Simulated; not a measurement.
# Run report: CCl2NOSi, molecular dynamics (part 1 of 2)

The run: molecular dynamics of CCl2NOSi, multiplicity 2, SMILES O=C=N[Si](Cl)Cl. Method and program: UKS BLYP/def2-SVP.

The geometry comes from this level: PBE0-D4/def2-TZVP.

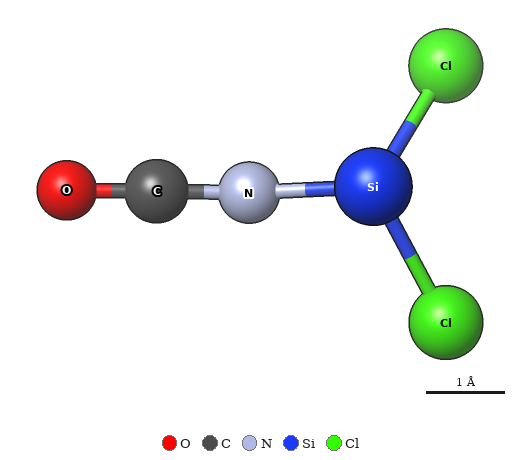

The starting structure (ball-and-stick view, seen on its broad side). Bond lengths as drawn: Cl–Si 2.04 Å, C–N 1.20 Å, C–O 1.16 Å and N–Si 1.70 Å.

### Input file
```yaml
crystal:
  periodic: [false, false, false]
  atoms:
    - {symbol: O, position_ang: [-2.779107, -0.030414, -0.709783]}
    - {symbol: C, position_ang: [-1.654119, 0.013116, -0.430744]}
    - {symbol: N, position_ang: [-0.491900, 0.102561, -0.147799]}
    - {symbol: Si, position_ang: [1.024956, -0.502465, 0.307677]}
    - {symbol: Cl, position_ang: [2.378485, -0.013020, -1.141324]}
    - {symbol: Cl, position_ang: [1.563882, 0.366221, 2.075773]}
basis:
  gaussian: {orbitals: def2-SVP}
magnetization: {spin_polarized: true, initial_magnetization: 1}
hamiltonian: {xc: {name: BLYP}}
md: {timestep: 2 fs, n_steps: 30, ensemble: nve, temperature: 300, initial_velocities: maxwell_boltzmann, seed: 630}
```

Run on 4 threads of AMD EPYC, 15 GiB of memory available, shared host.

Launched with:
```bash
dft run in.yaml --threads 4 --pin off --events-out ev --progress --plain --max-ram 10444MiB
```

### Output
```
Functional definition: BLYP
  name "BLYP"
  cite "Becke, Phys. Rev. A 38, 3098 (1988) doi:10.1103/PhysRevA.38.3098"
  cite "Lee, Yang & Parr, Phys. Rev. B 37, 785 (1988) doi:10.1103/PhysRevB.37.785"
  parameter beta = 0.0042
  parameter a = 0.04918
  parameter b = 0.132
  parameter c = 0.2533
  parameter d = 0.349
  exchange = b88_x(beta = beta)
  correlation = lyp_c(a = a, b = b, c = c, d = d)
1059 factors; their error is unknown
mean field evaluation 1: about -37476.8006 eV, gradient 4.4e1 eV
mean field evaluation 2: about -37441.5637 eV, gradient 9.1e1 eV
mean field evaluation 4: about -37483.2027 eV, gradient 1.8e1 eV
mean field evaluation 8: about -37484.4917 eV, gradient 1.5e-1 eV
mean field evaluation 16: about -37484.4235 eV, gradient 2.4e-4 eV
mean field -37484.42347870 eV, -1377.5271549874 hartree, gradient 6.6e-5 eV, S^2 0.751204; 0 other end points of the search recorded, 0 dependent functions left out
the calculation of the forces begins
reference -37484.42377843 eV, -1377.5271660021 hartree; 35, 34 occupied and 61, 62 virtual orbitals, 1059 factors
md step     0: t =     0.00 fs  T =   300.0 K  F+E_penalty+E_count = -37484.42347870 eV  E_kin = 0.155112 eV  conserved = -37484.26836670 eV  (29 SCF iters)
these checks for a lower state are left out or cut short: starts, cluster_reference, orbital_swaps, neighbouring_geometries, increment
1059 factors; their error is unknown
mean field -37484.37593183 eV, -1377.5254076721 hartree, gradient 1.1e-5 eV, S^2 0.751196; 0 other end points of the search recorded, 0 dependent functions left out
the calculation of the forces begins
reference -37484.37623117 eV, -1377.5254186728 hartree; 35, 34 occupied and 61, 62 virtual orbitals, 1059 factors
md step     1: t =     2.00 fs  T =   223.2 K  F+E_penalty+E_count = -37484.37593183 eV  E_kin = 0.115403 eV  conserved = -37484.26052932 eV  (33 SCF iters)
[... from here on the SCF iterations and repeated set-up lines of each step are left out, up to the last step ...]
md step     2: t =     4.00 fs  T =   210.6 K  F+E_penalty+E_count = -37484.37055609 eV  E_kin = 0.108886 eV  conserved = -37484.26167006 eV  (32 SCF iters)
md step     3: t =     6.00 fs  T =   246.6 K  F+E_penalty+E_count = -37484.39569072 eV  E_kin = 0.127522 eV  conserved = -37484.26816896 eV  (32 SCF iters)
md step     4: t =     8.00 fs  T =   201.0 K  F+E_penalty+E_count = -37484.36664197 eV  E_kin = 0.103906 eV  conserved = -37484.26273591 eV  (32 SCF iters)
md step     5: t =    10.00 fs  T =   179.7 K  F+E_penalty+E_count = -37484.35164383 eV  E_kin = 0.092894 eV  conserved = -37484.25875000 eV  (32 SCF iters)
md step     6: t =    12.00 fs  T =   269.9 K  F+E_penalty+E_count = -37484.40450093 eV  E_kin = 0.139535 eV  conserved = -37484.26496601 eV  (33 SCF iters)
md step     7: t =    14.00 fs  T =   337.9 K  F+E_penalty+E_count = -37484.44222522 eV  E_kin = 0.174723 eV  conserved = -37484.26750251 eV  (33 SCF iters)
md step     8: t =    16.00 fs  T =   327.8 K  F+E_penalty+E_count = -37484.43095273 eV  E_kin = 0.169479 eV  conserved = -37484.26147374 eV  (33 SCF iters)
md step     9: t =    18.00 fs  T =   359.5 K  F+E_penalty+E_count = -37484.44852802 eV  E_kin = 0.185858 eV  conserved = -37484.26266953 eV  (33 SCF iters)
md step    10: t =    20.00 fs  T =   404.5 K  F+E_penalty+E_count = -37484.47762121 eV  E_kin = 0.209141 eV  conserved = -37484.26848055 eV  (32 SCF iters)
md step    11: t =    22.00 fs  T =   354.1 K  F+E_penalty+E_count = -37484.44573004 eV  E_kin = 0.183068 eV  conserved = -37484.26266236 eV  (33 SCF iters)
md step    12: t =    24.00 fs  T =   320.5 K  F+E_penalty+E_count = -37484.42583272 eV  E_kin = 0.165714 eV  conserved = -37484.26011903 eV  (32 SCF iters)
md step    13: t =    26.00 fs  T =   356.9 K  F+E_penalty+E_count = -37484.45143579 eV  E_kin = 0.184518 eV  conserved = -37484.26691769 eV  (33 SCF iters)
md step    14: t =    28.00 fs  T =   325.5 K  F+E_penalty+E_count = -37484.43434346 eV  E_kin = 0.168288 eV  conserved = -37484.26605556 eV  (34 SCF iters)
md step    15: t =    30.00 fs  T =   233.1 K  F+E_penalty+E_count = -37484.38100886 eV  E_kin = 0.120513 eV  conserved = -37484.26049537 eV  (33 SCF iters)
md step    16: t =    32.00 fs  T =   202.0 K  F+E_penalty+E_count = -37484.36613149 eV  E_kin = 0.104428 eV  conserved = -37484.26170347 eV  (33 SCF iters)
md step    17: t =    34.00 fs  T =   214.3 K  F+E_penalty+E_count = -37484.37620415 eV  E_kin = 0.110816 eV  conserved = -37484.26538793 eV  (32 SCF iters)
md step    18: t =    36.00 fs  T =   187.4 K  F+E_penalty+E_count = -37484.36060175 eV  E_kin = 0.096888 eV  conserved = -37484.26371388 eV  (33 SCF iters)
md step    19: t =    38.00 fs  T =   159.8 K  F+E_penalty+E_count = -37484.34282093 eV  E_kin = 0.082618 eV  conserved = -37484.26020264 eV  (33 SCF iters)
md step    20: t =    40.00 fs  T =   204.0 K  F+E_penalty+E_count = -37484.36898255 eV  E_kin = 0.105475 eV  conserved = -37484.26350796 eV  (34 SCF iters)
md step    21: t =    42.00 fs  T =   241.5 K  F+E_penalty+E_count = -37484.39258878 eV  E_kin = 0.124851 eV  conserved = -37484.26773812 eV  (33 SCF iters)
md step    22: t =    44.00 fs  T =   195.8 K  F+E_penalty+E_count = -37484.36299256 eV  E_kin = 0.101258 eV  conserved = -37484.26173506 eV  (33 SCF iters)
md step    23: t =    46.00 fs  T =   195.6 K  F+E_penalty+E_count = -37484.36099259 eV  E_kin = 0.101150 eV  conserved = -37484.25984268 eV  (34 SCF iters)
md step    24: t =    48.00 fs  T =   273.6 K  F+E_penalty+E_count = -37484.40899838 eV  E_kin = 0.141440 eV  conserved = -37484.26755858 eV  (33 SCF iters)
md step    25: t =    50.00 fs  T =   278.5 K  F+E_penalty+E_count = -37484.40911163 eV  E_kin = 0.143976 eV  conserved = -37484.26513532 eV  (34 SCF iters)
md step    26: t =    52.00 fs  T =   246.2 K  F+E_penalty+E_count = -37484.38791028 eV  E_kin = 0.127306 eV  conserved = -37484.26060403 eV  (33 SCF iters)
md step    27: t =    54.00 fs  T =   269.6 K  F+E_penalty+E_count = -37484.40445366 eV  E_kin = 0.139394 eV  conserved = -37484.26506000 eV  (32 SCF iters)
md step    28: t =    56.00 fs  T =   266.1 K  F+E_penalty+E_count = -37484.40357706 eV  E_kin = 0.137559 eV  conserved = -37484.26601829 eV  (33 SCF iters)
md step    29: t =    58.00 fs  T =   217.1 K  F+E_penalty+E_count = -37484.37266698 eV  E_kin = 0.112245 eV  conserved = -37484.26042227 eV  (32 SCF iters)
these checks for a lower state are left out or cut short: starts, cluster_reference, orbital_swaps, neighbouring_geometries, increment
1059 factors; their error is unknown
mean field -37484.38628298 eV, -1377.5257880700 hartree, gradient 1.2e-5 eV, S^2 0.751402; 0 other end points of the search recorded, 0 dependent functions left out
the calculation of the forces begins
reference -37484.38658694 eV, -1377.5257992401 hartree; 35, 34 occupied and 61, 62 virtual orbitals, 1059 factors
1059 factors; their error is unknown
mean field evaluation 256: about -37484.4398 eV, gradient 1.9e0 eV
mean field -37484.38628298 eV, -1377.5257880700 hartree, gradient 1.2e-5 eV, S^2 0.751402; 1 other end points of the search recorded, 0 dependent functions left out
the calculation of the forces begins
reference -37484.38658694 eV, -1377.5257992401 hartree; 35, 34 occupied and 61, 62 virtual orbitals, 1059 factors
md step    30: t =    60.00 fs  T =   242.0 K  F+E_penalty+E_count = -37484.38628298 eV  E_kin = 0.125129 eV  conserved = -37484.26115379 eV  (32 SCF iters)
```

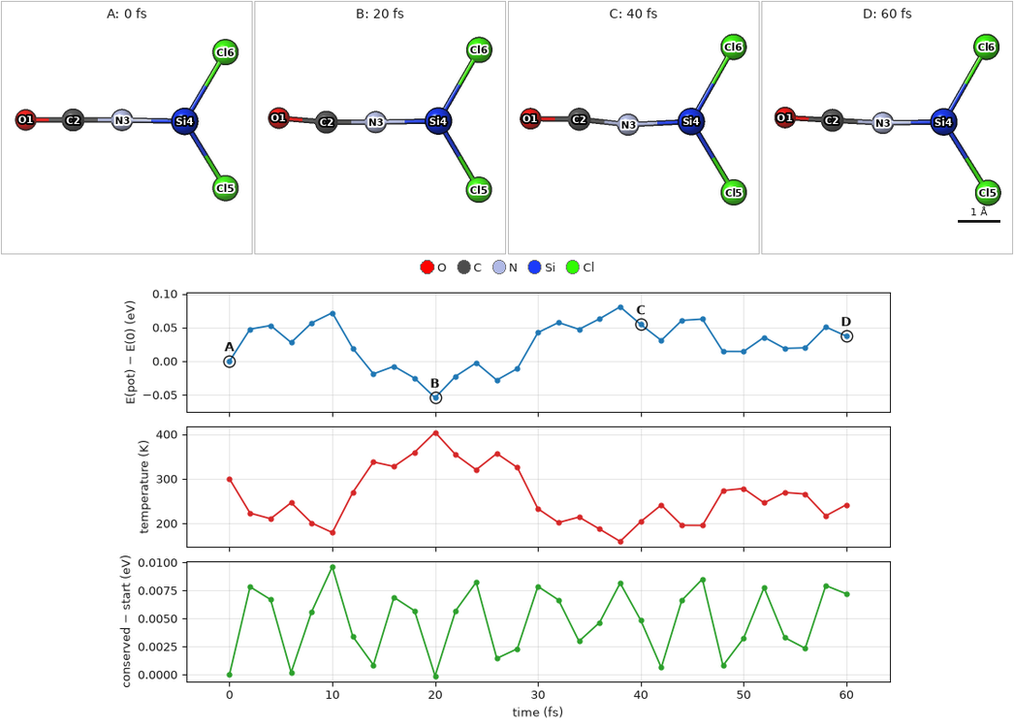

Frames of the molecular dynamics (ball-and-stick, seen on its broad side) above the curves, on which the letters mark them. The trajectory kept here has 31 frames over 60 fs. The temperature starts at 300 K, ranges from 160 to 404 K and averages 227 K over the second half. The potential energy ends 0.037 eV above its first value. The conserved quantity stays within 0.0097 eV. After an unweighted best fit of the last frame on the first, the root-mean-square displacement is 0.13 Å.

```
Total energy: -37484.38658694 eV, -1377.5257992401 hartree
Atom 0 at    -2.821853    -0.148622    -0.634303 Å, force    -1.203516    -0.063366    -0.280328 eV/Å
Atom 1 at    -1.686600     0.035755    -0.447237 Å, force     2.757722     0.367731     0.583737 eV/Å
Atom 2 at    -0.475822     0.234145    -0.240583 Å, force    -2.984150     0.433397    -0.719889 eV/Å
Atom 3 at     0.989408    -0.399791     0.268003 Å, force     1.720604    -0.903166     0.774931 eV/Å
Atom 4 at     2.449027    -0.072525    -1.233599 Å, force    -0.161255     0.159818     0.288336 eV/Å
Atom 5 at     1.545446     0.338070     2.207664 Å, force    -0.129405     0.005587    -0.646787 eV/Å
Dipole moment:    -0.106619    -0.084683    -0.036245 e Å
```

### Trajectory as extended XYZ (Å, eV, eV/Å), 31 frames, from step=0 to step=30
```
6
Properties=species:S:1:pos:R:3:forces:R:3 step=0 time_fs=0.0 energy=-37484.42348 temperature=300.0
O    -2.7791   -0.0304   -0.7098   -2.1805  -0.0910  -0.5401
C    -1.6541    0.0131   -0.4307    0.1571   0.0595   0.0326
N    -0.4919    0.1026   -0.1478    0.9538   0.3412   0.2003
Si    1.0250   -0.5025    0.3077    0.1241  -0.9459   0.1427
Cl    2.3785   -0.0130   -1.1413    0.6805   0.2213  -0.7381
Cl    1.5639    0.3662    2.0758    0.2650   0.4148   0.9027
6
Properties=species:S:1:pos:R:3:forces:R:3 step=1 time_fs=2.0 energy=-37484.37593 temperature=223.2
O    -2.7714   -0.0359   -0.6997   -3.6398  -0.1583  -0.9277
C    -1.6561    0.0124   -0.4434    3.2560   0.2341   0.8988
N    -0.4775    0.1093   -0.1495   -1.1121   0.4093  -0.3860
Si    1.0201   -0.4964    0.3072    0.4772  -1.1499   0.2288
Cl    2.3757   -0.0153   -1.1419    0.7318   0.2270  -0.7556
Cl    1.5620    0.3638    2.0771    0.2868   0.4378   0.9417
6
Properties=species:S:1:pos:R:3:forces:R:3 step=2 time_fs=4.0 energy=-37484.37056 temperature=210.6
O    -2.7724   -0.0418   -0.6918   -2.9256  -0.1449  -0.7950
C    -1.6477    0.0124   -0.4531    2.9573   0.2725   0.9413
N    -0.4662    0.1172   -0.1522   -1.9104   0.5039  -0.6570
Si    1.0159   -0.4919    0.3070    0.8429  -1.2890   0.3142
Cl    2.3737   -0.0173   -1.1433    0.7467   0.2189  -0.7430
Cl    1.5604    0.3618    2.0795    0.2891   0.4386   0.9394
6
Properties=species:S:1:pos:R:3:forces:R:3 step=3 time_fs=6.0 energy=-37484.39569 temperature=246.6
O    -2.7805   -0.0481   -0.6858   -0.5424  -0.0462  -0.3457
C    -1.6297    0.0133   -0.4599   -0.2495   0.1471   0.3391
N    -0.4602    0.1264   -0.1567   -1.3091   0.6012  -0.5544
Si    1.0129   -0.4893    0.3072    1.1041  -1.3211   0.3664
Cl    2.3726   -0.0191   -1.1455    0.7249   0.1997  -0.7024
Cl    1.5592    0.3603    2.0830    0.2719   0.4192   0.8970
6
Properties=species:S:1:pos:R:3:forces:R:3 step=4 time_fs=8.0 energy=-37484.36664 temperature=201.0
O    -2.7899   -0.0545   -0.6807    1.5531   0.0582  -0.0033
C    -1.6125    0.0146   -0.4655   -3.5200  -0.0319  -0.2646
N    -0.4577    0.1373   -0.1628   -0.1646   0.6694  -0.2874
Si    1.0114   -0.4884    0.3079    1.1989  -1.2601   0.3689
Cl    2.3722   -0.0206   -1.1485    0.6855   0.1754  -0.6454
Cl    1.5582    0.3593    2.0874    0.2470   0.3890   0.8317
6
Properties=species:S:1:pos:R:3:forces:R:3 step=5 time_fs=10.0 energy=-37484.35164 temperature=179.7
O    -2.7956   -0.0607   -0.6756    2.2998   0.1059   0.0692
C    -1.6067    0.0159   -0.4720   -4.5144  -0.1038  -0.3666
N    -0.4557    0.1501   -0.1697    0.2057   0.6369  -0.2041
Si    1.0116   -0.4892    0.3091    1.1336  -1.1440   0.3232
Cl    2.3725   -0.0220   -1.1522    0.6491   0.1497  -0.5827
Cl    1.5575    0.3587    2.0927    0.2263   0.3554   0.7610
6
Properties=species:S:1:pos:R:3:forces:R:3 step=6 time_fs=12.0 energy=-37484.40450 temperature=269.9
O    -2.7957   -0.0666   -0.6703    1.5655   0.0701  -0.1037
C    -1.6154    0.0168   -0.4796   -2.6884   0.0227   0.1203
N    -0.4532    0.1646   -0.1771   -0.6363   0.4521  -0.4213
Si    1.0133   -0.4916    0.3108    0.9241  -0.9894   0.2323
Cl    2.3736   -0.0232   -1.1565    0.6221   0.1237  -0.5182
Cl    1.5571    0.3584    2.0988    0.2129   0.3209   0.6906
6
Properties=species:S:1:pos:R:3:forces:R:3 step=7 time_fs=14.0 energy=-37484.44222 temperature=337.9
O    -2.7920   -0.0724   -0.6653   -0.2940  -0.0529  -0.4274
C    -1.6326    0.0178   -0.4869    0.6603   0.2818   0.8446
N    -0.4524    0.1803   -0.1857   -1.7416   0.1713  -0.6801
Si    1.0162   -0.4954    0.3128    0.5806  -0.7810   0.0980
Cl    2.3754   -0.0243   -1.1614    0.5942   0.0973  -0.4485
Cl    1.5568    0.3585    2.1057    0.2005   0.2834   0.6134
```

Time and hardware: the run behind this (6 atoms in its input) took 14 s of wall time on 4 threads of AMD EPYC 9R45. The machine was shared, and the program was a development build.
